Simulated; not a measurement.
# How the lattice of TlBiS₂ takes up heat

TlBiS₂, trigonal, space group R3̄m (No. 166), with a = 4.104 Å and c = 21.872 Å. The phonons behind the curve were computed with PBEsol by linear response on a 2 × 2 × 2 mesh of wavevectors (a plane-wave cutoff of 420 eV and 10 × 10 × 10 k-points).

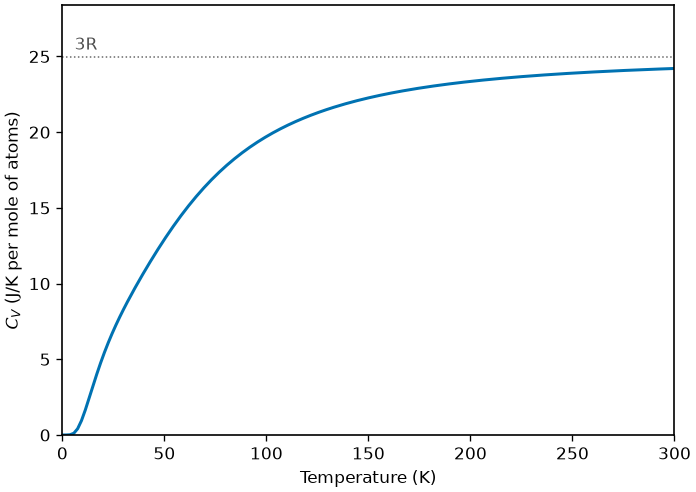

At 300 K the heat capacity is 24.2 J/K per mole of atoms, 97 % of the classical 3R = 24.9. Half of 3R is reached at 48 K and 90 % at 156 K. The highest phonon frequency is 220 cm⁻¹, which corresponds to 316 K: far below that temperature the stiffest modes are hardly excited. All of this is harmonic, at constant volume.

Run time: 14 min on 4 threads of Intel Xeon 6975P-C (Granite Rapids), shared host (DFPT phonons, PBEsol, TlBiS2, 4 atoms, k-mesh 10×10×10, cutoff 420 eV, q-mesh 2×2×2).
